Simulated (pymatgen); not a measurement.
# Reading strain from powder lines: Li₁₀SiP₂S₁₂

Li₁₀SiP₂S₁₂, triclinic, space group P1 (No. 1), a = 8.575 Å, b = 8.847 Å, c = 12.944 Å, α = 91.8°, β = 90.6° and γ = 90.3° (computed by DFT). Kinematic patterns for Cu Kα radiation (1.5418 Å), computed for this cell and for copies with all axes scaled by −2.0 % and +1.0 %.

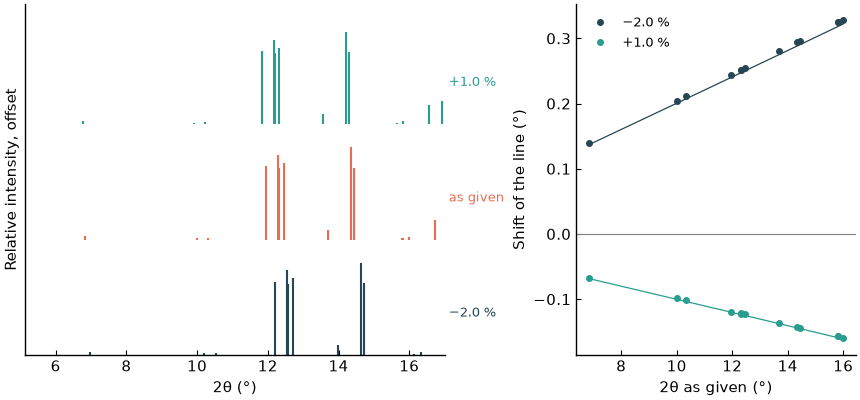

When every axis shrinks by 2.0 %, (001) at 6.83° moves by 0.14° and (11̄1̄) at 15.99° by 0.33°. Differentiating Bragg's law gives Δ(2θ) = −2 tan θ · Δd/d (the curves on the right), so the same strain shifts lines at high angles most. That's why lattice constants are best taken from them. The structure is taken as given: this run doesn't tell whether it is the form that the compound takes at room conditions.

What the underlying runs cost (pymatgen, X-ray powder pattern, Li10SiP2S12): 3 runs, 2.5 to 2.8 s each, on 1 thread of Arm Neoverse N1, shared host.
